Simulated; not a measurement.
## Molecular dynamics, with input and output: BAsH3Cl3 (part 1 of 3)

- system: BAsH3Cl3, SMILES Cl[B-](Cl)(Cl)[AsH3+]
- method: RKS BLYP-d4/6-31G*

The geometry comes from this level: PBE0-D4/def2-TZVP. Figures and captions count atoms from 1; the log counts them from 0 in places.

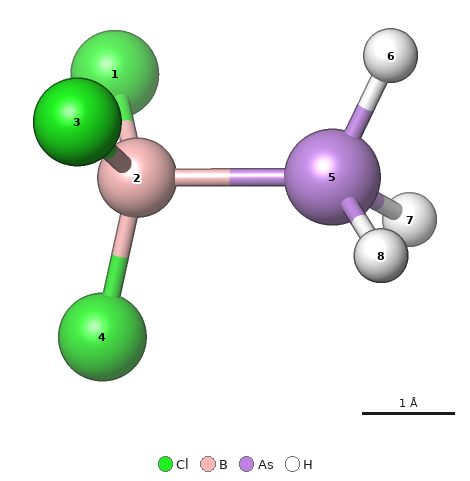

The input geometry (ball-and-stick view, seen on its broad side; atoms are numbered from 1 in the order of the input). Bond lengths as drawn: As–B 2.15 Å, As–H 1.50 Å and B–Cl 1.81 Å.

## Input
```yaml
crystal:
  periodic: [false, false, false]
  atoms:
    - {symbol: Cl, position_ang: [-1.525241, -1.674440, 0.709764]}
    - {symbol: B, position_ang: [0.059099, -1.172051, -0.017906]}
    - {symbol: Cl, position_ang: [1.511492, -1.553244, 1.000544]}
    - {symbol: Cl, position_ang: [0.243707, -1.577948, -1.776709]}
    - {symbol: As, position_ang: [-0.028587, 0.974243, 0.002445]}
    - {symbol: H, position_ang: [-0.184424, 1.631205, 1.345269]}
    - {symbol: H, position_ang: [-1.148599, 1.611440, -0.771230]}
    - {symbol: H, position_ang: [1.164653, 1.703795, -0.547975]}
basis:
  gaussian: {orbitals: "6-31G*"}
hamiltonian: {xc: {name: BLYP}, dispersion: d4}
md: {timestep: 0.5 fs, n_steps: 50, ensemble: nvt_langevin, temperature: 1000, initial_velocities: maxwell_boltzmann, friction: 0.01, seed: 303}
```

Launched with:
```bash
dft run in.yaml --threads 4 --pin off --events-out ev --progress --plain --max-ram 10444MiB
```

## Output
```
Functional definition: BLYP
  name "BLYP"
  cite "Becke, Phys. Rev. A 38, 3098 (1988) doi:10.1103/PhysRevA.38.3098"
  cite "Lee, Yang & Parr, Phys. Rev. B 37, 785 (1988) doi:10.1103/PhysRevB.37.785"
  parameter beta = 0.0042
  parameter a = 0.04918
  parameter b = 0.132
  parameter c = 0.2533
  parameter d = 0.349
  exchange = b88_x(beta = beta)
  correlation = lyp_c(a = a, b = b, c = c, d = d)
1329 factors; their error is unknown
mean field evaluation 1: about -99126.9744 eV, gradient 2.3e1 eV
mean field evaluation 2: about -99126.4767 eV, gradient 2.8e1 eV
mean field evaluation 4: about -99128.1722 eV, gradient 1.7e0 eV
mean field evaluation 8: about -99128.1803 eV, gradient 2.0e-2 eV
mean field evaluation 16: about -99128.0925 eV, gradient 2.1e-5 eV
mean field -99128.09245924 eV, -3642.8902064429 hartree, gradient 2.1e-5 eV, S^2 0.000000; 0 other end points of the search recorded, 0 dependent functions left out
the calculation of the forces begins
reference -99128.09281182 eV, -3642.8902193996 hartree; 46, 46 occupied and 67, 67 virtual orbitals, 1329 factors
md step     0: t =     0.00 fs  T =   875.0 K  F+E_penalty+E_count = -99128.78565322 eV  E_kin = 0.904820 eV  (25 SCF iters)
these checks for a lower state are left out or cut short: starts, cluster_reference, orbital_swaps, neighbouring_geometries, increment
1329 factors; their error is unknown
mean field -99128.10631762 eV, -3642.8907157290 hartree, gradient 1.1e-5 eV, S^2 0.000000; 0 other end points of the search recorded, 0 dependent functions left out
the calculation of the forces begins
reference -99128.10667061 eV, -3642.8907287010 hartree; 46, 46 occupied and 67, 67 virtual orbitals, 1329 factors
md step     1: t =     0.50 fs  T =   834.3 K  F+E_penalty+E_count = -99128.79813087 eV  E_kin = 0.862720 eV  (28 SCF iters, 3 dispersion substeps)
[... from here on the SCF iterations and repeated set-up lines of each step are left out, up to the last step ...]
md step     2: t =     1.00 fs  T =   809.9 K  F+E_penalty+E_count = -99128.78834574 eV  E_kin = 0.837487 eV  (29 SCF iters, 3 dispersion substeps)
md step     3: t =     1.50 fs  T =   798.7 K  F+E_penalty+E_count = -99128.76019956 eV  E_kin = 0.825969 eV  (29 SCF iters, 3 dispersion substeps)
md step     4: t =     2.00 fs  T =   723.8 K  F+E_penalty+E_count = -99128.72050300 eV  E_kin = 0.748428 eV  (29 SCF iters, 3 dispersion substeps)
md step     5: t =     2.50 fs  T =   711.8 K  F+E_penalty+E_count = -99128.67634837 eV  E_kin = 0.736083 eV  (29 SCF iters, 3 dispersion substeps)
md step     6: t =     3.00 fs  T =   699.0 K  F+E_penalty+E_count = -99128.62992970 eV  E_kin = 0.722773 eV  (30 SCF iters, 3 dispersion substeps)
md step     7: t =     3.50 fs  T =   729.0 K  F+E_penalty+E_count = -99128.58427978 eV  E_kin = 0.753818 eV  (30 SCF iters, 3 dispersion substeps)
md step     8: t =     4.00 fs  T =   691.6 K  F+E_penalty+E_count = -99128.54609137 eV  E_kin = 0.715159 eV  (30 SCF iters, 3 dispersion substeps)
md step     9: t =     4.50 fs  T =   663.5 K  F+E_penalty+E_count = -99128.51988072 eV  E_kin = 0.686072 eV  (30 SCF iters, 3 dispersion substeps)
md step    10: t =     5.00 fs  T =   668.5 K  F+E_penalty+E_count = -99128.50613295 eV  E_kin = 0.691293 eV  (30 SCF iters, 3 dispersion substeps)
md step    11: t =     5.50 fs  T =   674.7 K  F+E_penalty+E_count = -99128.50610142 eV  E_kin = 0.697662 eV  (30 SCF iters, 3 dispersion substeps)
md step    12: t =     6.00 fs  T =   650.3 K  F+E_penalty+E_count = -99128.51803178 eV  E_kin = 0.672429 eV  (30 SCF iters, 3 dispersion substeps)
md step    13: t =     6.50 fs  T =   637.4 K  F+E_penalty+E_count = -99128.53798461 eV  E_kin = 0.659097 eV  (30 SCF iters, 3 dispersion substeps)
md step    14: t =     7.00 fs  T =   690.6 K  F+E_penalty+E_count = -99128.56397745 eV  E_kin = 0.714086 eV  (30 SCF iters, 3 dispersion substeps)
md step    15: t =     7.50 fs  T =   710.2 K  F+E_penalty+E_count = -99128.59199922 eV  E_kin = 0.734429 eV  (30 SCF iters, 3 dispersion substeps)
md step    16: t =     8.00 fs  T =   681.0 K  F+E_penalty+E_count = -99128.61995581 eV  E_kin = 0.704252 eV  (29 SCF iters, 3 dispersion substeps)
md step    17: t =     8.50 fs  T =   728.3 K  F+E_penalty+E_count = -99128.64605572 eV  E_kin = 0.753160 eV  (47 SCF iters, 3 dispersion substeps)
md step    18: t =     9.00 fs  T =   741.5 K  F+E_penalty+E_count = -99128.66121982 eV  E_kin = 0.766750 eV  (30 SCF iters, 3 dispersion substeps)
md step    19: t =     9.50 fs  T =   766.4 K  F+E_penalty+E_count = -99128.65974461 eV  E_kin = 0.792543 eV  (30 SCF iters, 3 dispersion substeps)
md step    20: t =    10.00 fs  T =   757.8 K  F+E_penalty+E_count = -99128.63823691 eV  E_kin = 0.783668 eV  (30 SCF iters, 3 dispersion substeps)
md step    21: t =    10.50 fs  T =   736.4 K  F+E_penalty+E_count = -99128.59356157 eV  E_kin = 0.761496 eV  (30 SCF iters, 3 dispersion substeps)
md step    22: t =    11.00 fs  T =   667.7 K  F+E_penalty+E_count = -99128.52839321 eV  E_kin = 0.690506 eV  (29 SCF iters, 3 dispersion substeps)
md step    23: t =    11.50 fs  T =   628.2 K  F+E_penalty+E_count = -99128.45272736 eV  E_kin = 0.649621 eV  (30 SCF iters, 3 dispersion substeps)
md step    24: t =    12.00 fs  T =   522.1 K  F+E_penalty+E_count = -99128.38197672 eV  E_kin = 0.539856 eV  (30 SCF iters, 3 dispersion substeps)
md step    25: t =    12.50 fs  T =   462.0 K  F+E_penalty+E_count = -99128.32790994 eV  E_kin = 0.477721 eV  (30 SCF iters, 3 dispersion substeps)
md step    26: t =    13.00 fs  T =   436.0 K  F+E_penalty+E_count = -99128.30088726 eV  E_kin = 0.450828 eV  (30 SCF iters, 3 dispersion substeps)
md step    27: t =    13.50 fs  T =   453.6 K  F+E_penalty+E_count = -99128.31299240 eV  E_kin = 0.469021 eV  (30 SCF iters, 3 dispersion substeps)
md step    28: t =    14.00 fs  T =   487.8 K  F+E_penalty+E_count = -99128.35469263 eV  E_kin = 0.504409 eV  (30 SCF iters, 3 dispersion substeps)
md step    29: t =    14.50 fs  T =   544.5 K  F+E_penalty+E_count = -99128.40909228 eV  E_kin = 0.563068 eV  (30 SCF iters, 3 dispersion substeps)
md step    30: t =    15.00 fs  T =   658.0 K  F+E_penalty+E_count = -99128.46516514 eV  E_kin = 0.680443 eV  (30 SCF iters, 3 dispersion substeps)
md step    31: t =    15.50 fs  T =   728.2 K  F+E_penalty+E_count = -99128.50814488 eV  E_kin = 0.753037 eV  (29 SCF iters, 3 dispersion substeps)
md step    32: t =    16.00 fs  T =   797.1 K  F+E_penalty+E_count = -99128.52850031 eV  E_kin = 0.824289 eV  (30 SCF iters, 3 dispersion substeps)
md step    33: t =    16.50 fs  T =   769.9 K  F+E_penalty+E_count = -99128.52444367 eV  E_kin = 0.796090 eV  (30 SCF iters, 3 dispersion substeps)
md step    34: t =    17.00 fs  T =   695.3 K  F+E_penalty+E_count = -99128.49786928 eV  E_kin = 0.718983 eV  (30 SCF iters, 3 dispersion substeps)
md step    35: t =    17.50 fs  T =   596.1 K  F+E_penalty+E_count = -99128.45541046 eV  E_kin = 0.616370 eV  (30 SCF iters, 3 dispersion substeps)
md step    36: t =    18.00 fs  T =   542.9 K  F+E_penalty+E_count = -99128.40676914 eV  E_kin = 0.561429 eV  (30 SCF iters, 3 dispersion substeps)
md step    37: t =    18.50 fs  T =   525.2 K  F+E_penalty+E_count = -99128.35562541 eV  E_kin = 0.543106 eV  (30 SCF iters, 3 dispersion substeps)
md step    38: t =    19.00 fs  T =   479.5 K  F+E_penalty+E_count = -99128.30212154 eV  E_kin = 0.495879 eV  (31 SCF iters, 3 dispersion substeps)
md step    39: t =    19.50 fs  T =   508.2 K  F+E_penalty+E_count = -99128.25117381 eV  E_kin = 0.525539 eV  (30 SCF iters, 3 dispersion substeps)
md step    40: t =    20.00 fs  T =   488.5 K  F+E_penalty+E_count = -99128.20529405 eV  E_kin = 0.505175 eV  (30 SCF iters, 3 dispersion substeps)
md step    41: t =    20.50 fs  T =   470.4 K  F+E_penalty+E_count = -99128.16755106 eV  E_kin = 0.486470 eV  (30 SCF iters, 3 dispersion substeps)
md step    42: t =    21.00 fs  T =   469.5 K  F+E_penalty+E_count = -99128.14128711 eV  E_kin = 0.485521 eV  (29 SCF iters, 3 dispersion substeps)
md step    43: t =    21.50 fs  T =   420.2 K  F+E_penalty+E_count = -99128.12920617 eV  E_kin = 0.434472 eV  (29 SCF iters, 3 dispersion substeps)
md step    44: t =    22.00 fs  T =   394.0 K  F+E_penalty+E_count = -99128.13118181 eV  E_kin = 0.407422 eV  (31 SCF iters, 3 dispersion substeps)
md step    45: t =    22.50 fs  T =   399.0 K  F+E_penalty+E_count = -99128.14823079 eV  E_kin = 0.412573 eV  (31 SCF iters, 3 dispersion substeps)
md step    46: t =    23.00 fs  T =   423.6 K  F+E_penalty+E_count = -99128.17807173 eV  E_kin = 0.438007 eV  (30 SCF iters, 3 dispersion substeps)
md step    47: t =    23.50 fs  T =   483.9 K  F+E_penalty+E_count = -99128.21485789 eV  E_kin = 0.500383 eV  (31 SCF iters, 3 dispersion substeps)
md step    48: t =    24.00 fs  T =   524.9 K  F+E_penalty+E_count = -99128.25481612 eV  E_kin = 0.542825 eV  (30 SCF iters, 3 dispersion substeps)
md step    49: t =    24.50 fs  T =   579.8 K  F+E_penalty+E_count = -99128.28932884 eV  E_kin = 0.599589 eV  (48 SCF iters, 3 dispersion substeps)
these checks for a lower state are left out or cut short: starts, cluster_reference, orbital_swaps, neighbouring_geometries, increment
1329 factors; their error is unknown
mean field -99127.66429876 eV, -3642.8744718353 hartree, gradient 1.4e-5 eV, S^2 0.000000; 0 other end points of the search recorded, 0 dependent functions left out
the calculation of the forces begins
reference -99127.66465867 eV, -3642.8744850617 hartree; 46, 46 occupied and 67, 67 virtual orbitals, 1329 factors
1329 factors; their error is unknown
mean field evaluation 416: about -99127.7527 eV, gradient 5.8e-5 eV
mean field -99127.66429876 eV, -3642.8744718353 hartree, gradient 1.4e-5 eV, S^2 0.000000; 1 other end points of the search recorded, 0 dependent functions left out
the calculation of the forces begins
reference -99127.66465867 eV, -3642.8744850617 hartree; 46, 46 occupied and 67, 67 virtual orbitals, 1329 factors
md step    50: t =    25.00 fs  T =   555.6 K  F+E_penalty+E_count = -99128.31141652 eV  E_kin = 0.574567 eV  (47 SCF iters, 3 dispersion substeps)
```

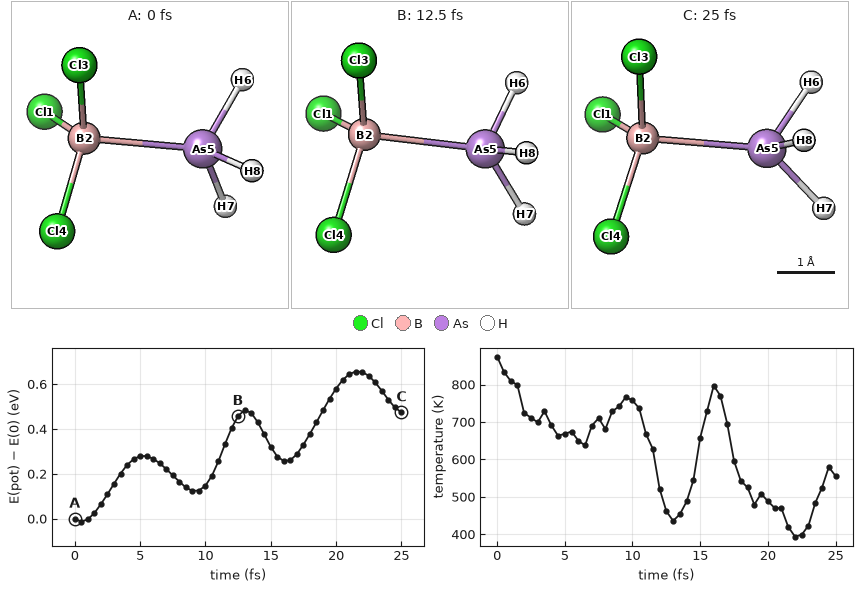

Frames of the molecular dynamics (ball-and-stick, seen at a tilt) above the curves, on which the letters mark them. The trajectory kept here has 51 frames over 25 fs. The temperature starts at 875 K, ranges from 394 to 875 K and averages 534 K over the second half. The potential energy ends 0.474 eV above its first value. After an unweighted best fit of the last frame on the first, the root-mean-square displacement is 0.31 Å, and H7 has moved furthest (0.52 Å).

```
Total energy: -99128.31177643 eV, -3642.8982662007 hartree
Atom 0 at    -1.537234    -1.762847     0.606533 Å, force     0.491065     0.008020     0.233537 eV/Å
Atom 1 at     0.097199    -1.218921    -0.039050 Å, force     0.273742    -1.165201    -0.256979 eV/Å
Atom 2 at     1.695601    -1.609384     1.118200 Å, force    -1.778278     0.613446    -1.326875 eV/Å
Atom 3 at     0.238843    -1.647722    -1.892890 Å, force     0.373849     0.457408     1.259041 eV/Å
Atom 4 at    -0.049593     1.028013     0.046734 Å, force     1.506981     1.162432     0.439286 eV/Å
Atom 5 at    -0.362997     1.754863     1.380082 Å, force     0.004853    -0.444833    -0.137166 eV/Å
Atom 6 at    -0.568417     2.199173    -0.820045 Å, force    -0.178138    -0.480309    -0.214959 eV/Å
Atom 7 at     1.455644     1.486343    -0.012716 Å, force    -0.694074    -0.150964     0.004114 eV/Å
Dipole moment:    -0.158175     1.072699     0.021429 e Å
```

## Trajectory as extended XYZ (Å, eV, eV/Å), 51 frames, from step=0 to step=50
```
8
Properties=species:S:1:pos:R:3:forces:R:3 step=0 time_fs=0.0 energy=-99128.78565 temperature=875.0
Cl   -1.5252   -1.6744    0.7098   -0.5988  -0.1737   0.2749
B     0.0591   -1.1721   -0.0179    0.0037  -0.0916  -0.0014
Cl    1.5115   -1.5532    1.0005    0.5476  -0.1278   0.3848
Cl    0.2437   -1.5779   -1.7767    0.0691  -0.1377  -0.6638
As   -0.0286    0.9742    0.0024    0.0090  -0.2179  -0.0016
H    -0.1844    1.6312    1.3453   -0.0445   0.2449   0.3604
H    -1.1486    1.6114   -0.7712   -0.3029   0.2395  -0.2065
H     1.1647    1.7038   -0.5480    0.3168   0.2643  -0.1469
8
Properties=species:S:1:pos:R:3:forces:R:3 step=1 time_fs=0.5 energy=-99128.79813 temperature=834.3
Cl   -1.5240   -1.6762    0.7062   -0.6292  -0.1827   0.2994
B     0.0587   -1.1708   -0.0156    0.0398  -0.1404  -0.0765
Cl    1.5124   -1.5547    1.0036    0.5051  -0.0989   0.3475
Cl    0.2419   -1.5786   -1.7795    0.0801  -0.1015  -0.5805
As   -0.0288    0.9756    0.0033   -0.1767   0.1601   0.2881
H    -0.1893    1.6370    1.3775   -0.0072   0.0260  -0.1516
H    -1.1428    1.6328   -0.7956   -0.0810   0.1063  -0.0145
H     1.1778    1.7009   -0.5341    0.2689   0.2311  -0.1118
8
Properties=species:S:1:pos:R:3:forces:R:3 step=2 time_fs=1.0 energy=-99128.78835 temperature=809.9
Cl   -1.5228   -1.6780    0.7029   -0.6560  -0.1911   0.3212
B     0.0583   -1.1700   -0.0133    0.0791  -0.1883  -0.1486
Cl    1.5134   -1.5560    1.0067    0.4608  -0.0716   0.3093
Cl    0.2404   -1.5793   -1.7825    0.0894  -0.0651  -0.4948
As   -0.0290    0.9769    0.0043   -0.3273   0.5054   0.5127
H    -0.1941    1.6435    1.4094    0.0257  -0.1573  -0.5950
H    -1.1376    1.6532   -0.8195    0.1187  -0.0228   0.1696
H     1.1902    1.6995   -0.5214    0.2095   0.1908  -0.0743
8
Properties=species:S:1:pos:R:3:forces:R:3 step=3 time_fs=1.5 energy=-99128.76020 temperature=798.7
Cl   -1.5218   -1.6799    0.6996   -0.6832  -0.1995   0.3432
B     0.0576   -1.1694   -0.0110    0.1258  -0.2338  -0.2179
Cl    1.5147   -1.5573    1.0098    0.4125  -0.0442   0.2707
Cl    0.2393   -1.5800   -1.7853    0.0974  -0.0306  -0.4127
As   -0.0293    0.9783    0.0056   -0.4161   0.8168   0.6679
H    -0.1996    1.6485    1.4407    0.0562  -0.3007  -0.9645
H    -1.1317    1.6736   -0.8423    0.2885  -0.1423   0.3374
H     1.2039    1.6991   -0.5097    0.1188   0.1341  -0.0242
8
Properties=species:S:1:pos:R:3:forces:R:3 step=4 time_fs=2.0 energy=-99128.72050 temperature=723.8
Cl   -1.5209   -1.6818    0.6963   -0.7122  -0.2081   0.3660
B     0.0566   -1.1689   -0.0088    0.1821  -0.2758  -0.2805
Cl    1.5162   -1.5584    1.0130    0.3593  -0.0164   0.2308
Cl    0.2385   -1.5808   -1.7877    0.1043   0.0012  -0.3375
As   -0.0294    0.9797    0.0070   -0.4366   1.0810   0.7597
H    -0.2055    1.6515    1.4694    0.0821  -0.4030  -1.2530
H    -1.1240    1.6933   -0.8635    0.4186  -0.2439   0.4799
H     1.2191    1.6990   -0.4989    0.0023   0.0649   0.0345
```

Cost: the run behind this (8 atoms in its input) needed 77 s on 4 threads of Arm Neoverse V1. The host was shared with other jobs. The program was a development build.
